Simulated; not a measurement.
**Geometry relaxation of GaH₂Cl₃**

System: GaH₂Cl₃.
Method: RKS PBE0-D4/def2-SVP.

The input holds or restrains some coordinates. Figures and captions count atoms from 1; the log counts them from 0 in places.

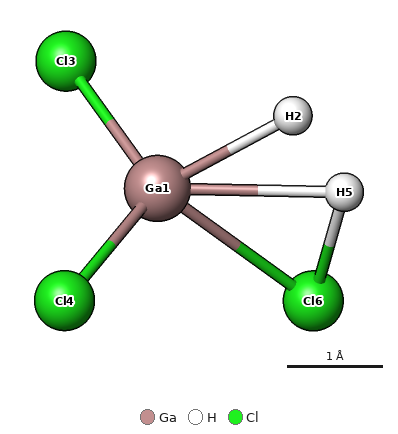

Fig. 1: The structure as given in the input (ball-and-stick view, seen at a tilt; atoms are numbered from 1 in the order of the input). Sticks mark near contacts. Bond lengths as drawn: Cl–Ga 2.07 to 2.31 Å, Cl–H 1.61 Å and Ga–H 1.78 to 1.97 Å.

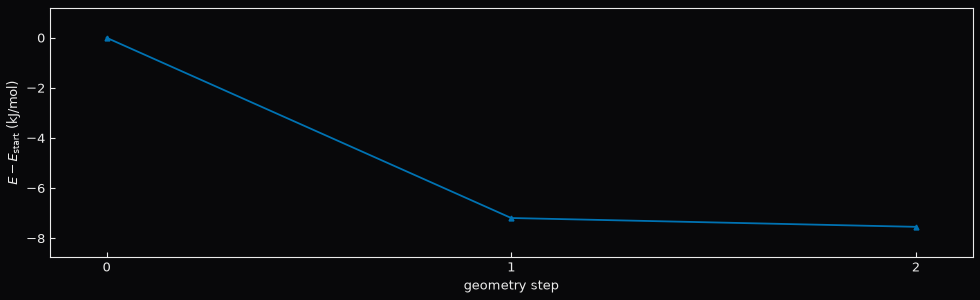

Fig. 2: Progress of the restrained relaxation, step by step (the first geometry is step 0 here and step 1 in the log).

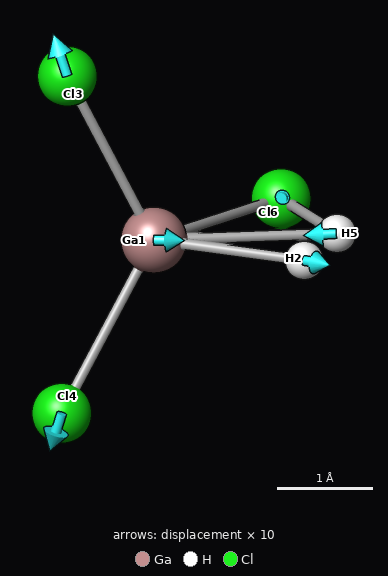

Fig. 3: The starting structure with the displacements as teal arrows, magnified 10 times (ball-and-stick view, seen at a tilt). The two geometries are laid on each other by the best rigid fit. After 2 geometry steps the energy has fallen by 7.54 kJ/mol. Largest force component left free by the constraints: 1 eV/Å at the start, 0.017 eV/Å at the end. The largest move after the best rigid fit is that of Cl3, 0.048 Å. By element the largest moves are Cl 0.048 Å, H 0.037 Å, Ga 0.034 Å. Among the contacts that change: Ga1–H5 1.967 → 1.899 Å, Ga1–Cl3 2.072 → 2.132 Å. Among the angles that change: Ga1–Cl6–H5 56.8° → 54.4°, Ga1–H5–Cl6 79.9° → 82.0°. (Atoms are counted from 1 in the order of the input.)

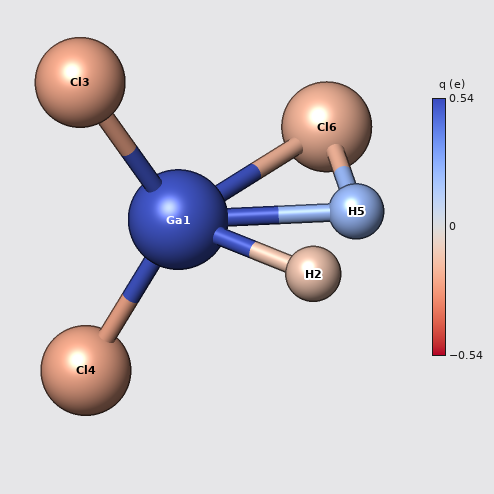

Fig. 4: Mulliken charges, as the colour of each atom (ball-and-stick view, seen at a tilt; atoms are numbered from 1 in the order of the input). By element: Ga +0.51, H −0.12 to +0.22 and Cl −0.22 to −0.18 e.

The input that produced these results follows, with the program's output.

### The input
```yaml
crystal:
  periodic: [false, false, false]
  atoms:
    - {symbol: Ga, position_ang: [-0.378900, 0.290200, -0.205600]}
    - {symbol: H, position_ang: [1.374700, 0.136700, -0.438700]}
    - {symbol: Cl, position_ang: [-1.385900, -0.458900, -1.854800]}
    - {symbol: Cl, position_ang: [-0.829700, 2.101500, 0.694500]}
    - {symbol: H, position_ang: [1.186100, -0.707600, 0.445100]}
    - {symbol: Cl, position_ang: [0.033600, -1.361900, 1.359600]}
basis:
  gaussian: {orbitals: def2-SVP}
hamiltonian: {xc: pbe0, dispersion: d4}
relax: {f_tol: 0.04, max_steps: 150, escape_saddle: false, constraints: [{distance: [0, 5]}, {distance: [1, 4]}, {distance: [0, 1]}, {distance: [4, 5]}]}
```

Launched with:
```bash
dft run in.yaml --threads 4 --pin off --events-out ev --progress --plain --max-ram 9574MiB
```

### What the program printed
```
Functional definition: PBE0
  name "PBE0"
  cite "Adamo & Barone, J. Chem. Phys. 110, 6158 (1999) doi:10.1063/1.478522"
  cite "Perdew, Burke & Ernzerhof, Phys. Rev. Lett. 77, 3865 (1996) doi:10.1103/PhysRevLett.77.3865"
  parent pbe
  parameter a = 0.25
  parameter kappa = 0.804
  parameter beta = 0.06672455060314922
  exchange = (1 - a)*pbe_x(kappa = kappa, mu = beta*pi^2/3) + a*exact_x
  correlation = pbe_c(beta = beta)
952 factors; integrals over basis functions are off by at most 2.7e-4 eV
mean field evaluation 1: about -89942.2511 eV, gradient 2.4e1 eV
mean field evaluation 2: about -89941.6868 eV, gradient 3.2e1 eV
mean field evaluation 4: about -89943.2380 eV, gradient 4.7e-1 eV
mean field evaluation 8: about -89943.2388 eV, gradient 3.3e-2 eV
mean field -89943.23880061 eV, -3305.3530602054 hartree, gradient 9.8e-6 eV, S^2 0.000000; 0 other end points of the search recorded, 0 dependent functions left out
the calculation of the forces begins
reference -89943.23882662 eV, -3305.3530611615 hartree; 42, 42 occupied and 54, 54 virtual orbitals, 952 factors
relax step   1: F+E_penalty+E_count = -89943.41234577 eV  Δ(F+E_penalty+E_count) = +0.000e0 eV  max|allowed force component| = 1.002e0 eV/Å  Δτ_max = 0.0000 Å  (24 SCF iters, accepted)
  distance Ga 0 - Cl 5 held at 2.312886 Å   reaction = -3.7419e-2 eV/Å
  distance H 1 - H 4 held at 1.236736 Å   reaction = +1.0124e0 eV/Å
  distance Ga 0 - H 1 held at 1.775672 Å   reaction = +7.5009e-1 eV/Å
  distance H 4 - Cl 5 held at 1.610179 Å   reaction = +3.3637e-1 eV/Å
these checks for a lower state are left out or cut short: starts, cluster_reference, orbital_swaps, neighbouring_geometries, increment
952 factors; integrals over basis functions are off by at most 3.9e-4 eV
mean field evaluation 16: about -89943.2775 eV, gradient 5.7e0 eV
mean field -89943.31564901 eV, -3305.3558843321 hartree, gradient 8.0e-5 eV, S^2 0.000000; 0 other end points of the search recorded, 0 dependent functions left out
the calculation of the forces begins
reference -89943.31567522 eV, -3305.3558852955 hartree; 42, 42 occupied and 54, 54 virtual orbitals, 952 factors
relax step   2: F+E_penalty+E_count = -89943.48687662 eV  Δ(F+E_penalty+E_count) = -7.453e-2 eV  max|allowed force component| = 1.593e-1 eV/Å  Δτ_max = 0.0628 Å  (23 SCF iters, accepted)
  distance Ga 0 - Cl 5 held at 2.312886 Å   reaction = -4.4586e-1 eV/Å
  distance H 1 - H 4 held at 1.236736 Å   reaction = +1.0677e0 eV/Å
  distance Ga 0 - H 1 held at 1.775672 Å   reaction = +3.1862e-1 eV/Å
  distance H 4 - Cl 5 held at 1.610179 Å   reaction = +4.6276e-1 eV/Å
these checks for a lower state are left out or cut short: starts, cluster_reference, orbital_swaps, neighbouring_geometries, increment
952 factors; integrals over basis functions are off by at most 3.5e-4 eV
mean field -89943.31944114 eV, -3305.3560236904 hartree, gradient 7.0e-5 eV, S^2 0.000000; 0 other end points of the search recorded, 0 dependent functions left out
the calculation of the forces begins
reference -89943.31946735 eV, -3305.3560246534 hartree; 42, 42 occupied and 54, 54 virtual orbitals, 952 factors
relax step   3: F+E_penalty+E_count = -89943.49052436 eV  Δ(F+E_penalty+E_count) = -3.648e-3 eV  max|allowed force component| = 1.739e-2 eV/Å  Δτ_max = 0.0262 Å  (24 SCF iters, accepted)
  distance Ga 0 - Cl 5 held at 2.312886 Å   reaction = -4.2925e-1 eV/Å
  distance H 1 - H 4 held at 1.236736 Å   reaction = +1.0573e0 eV/Å
  distance Ga 0 - H 1 held at 1.775672 Å   reaction = +3.5731e-1 eV/Å
  distance H 4 - Cl 5 held at 1.610179 Å   reaction = +4.8490e-1 eV/Å
952 factors; integrals over basis functions are off by at most 3.5e-4 eV
mean field evaluation 32: about -89943.3163 eV, gradient 4.9e-1 eV
mean field -89943.31944114 eV, -3305.3560236904 hartree, gradient 7.0e-5 eV, S^2 0.000000; 1 other end points of the search recorded, 0 dependent functions left out
the calculation of the forces begins
reference -89943.31946735 eV, -3305.3560246534 hartree; 42, 42 occupied and 54, 54 virtual orbitals, 952 factors
Total energy: -89943.49055056 eV, -3305.3623118456 hartree
Atom 0 at    -0.346189     0.279870    -0.204818 Å, force     0.279159     0.283871    -0.346817 eV/Å
Atom 1 at     1.407338     0.136637    -0.444899 Å, force    -0.572595    -0.683358     0.807160 eV/Å
Atom 2 at    -1.409611    -0.487720    -1.885647 Å, force    -0.002555     0.004947     0.006653 eV/Å
Atom 3 at    -0.836596     2.133629     0.726796 Å, force    -0.005629    -0.004251    -0.003371 eV/Å
Atom 4 at     1.154199    -0.690623     0.438886 Å, force    -0.104526     0.494290    -0.468596 eV/Å
Atom 5 at     0.030759    -1.371793     1.369781 Å, force     0.406146    -0.095498     0.004971 eV/Å
Dipole moment:     0.362046    -0.161717     0.082764 e Å
```

### Trajectory as extended XYZ (Å, eV, eV/Å), 3 frames, from step=1 to step=3
```
6
Properties=species:S:1:pos:R:3:forces:R:3 step=1 energy=-89943.41235
Ga   -0.3789    0.2902   -0.2056    1.2678  -0.3541   0.0694
H     1.3747    0.1367   -0.4387   -0.3718  -0.6941   0.7735
Cl   -1.3859   -0.4589   -1.8548   -0.5934  -0.4277  -0.9047
Cl   -0.8297    2.1015    0.6945   -0.2795   1.0021   0.5211
H     1.1861   -0.7076    0.4451   -0.4375   0.6856  -0.5774
Cl    0.0336   -1.3619    1.3596    0.4143  -0.2118   0.1181
6
Properties=species:S:1:pos:R:3:forces:R:3 step=2 energy=-89943.48688
Ga   -0.3409    0.2788   -0.2044    0.1650   0.3368  -0.3800
H     1.4120    0.1405   -0.4522   -0.6299  -0.6977   0.8437
Cl   -1.4013   -0.4983   -1.8839    0.0014   0.0241   0.0168
Cl   -0.8279    2.1300    0.7362   -0.0063  -0.0147  -0.0227
H     1.1324   -0.6779    0.4319    0.0827   0.4232  -0.4458
Cl    0.0256   -1.3731    1.3724    0.3872  -0.0718  -0.0120
6
Properties=species:S:1:pos:R:3:forces:R:3 step=3 energy=-89943.49052
Ga   -0.3462    0.2799   -0.2048    0.2792   0.2839  -0.3468
H     1.4073    0.1366   -0.4449   -0.5726  -0.6834   0.8072
Cl   -1.4096   -0.4877   -1.8856   -0.0026   0.0049   0.0067
Cl   -0.8366    2.1336    0.7268   -0.0056  -0.0043  -0.0034
H     1.1542   -0.6906    0.4389   -0.1045   0.4943  -0.4686
Cl    0.0308   -1.3718    1.3698    0.4061  -0.0955   0.0050
```

### Key numbers

| quantity | value |
| --- | --- |
| outcome | converged under the restraints of the input |
| total energy | −89943.4906 eV |
| mean-field energy | −89943.3195 eV |
| dispersion energy | −0.1711 eV |
| SCF solution under orbital rotations | stable |
| largest force (length of the vector) at the end, held atoms and coordinates included | 1.203 eV/Å |
| dipole moment | 1.95 D |
| hardware | 4 threads of Arm Neoverse V2, 23 GiB of memory available, shared host |
| wall time | 4.3 s (CPU time 15 s) |
| peak memory | 0.23 GiB |
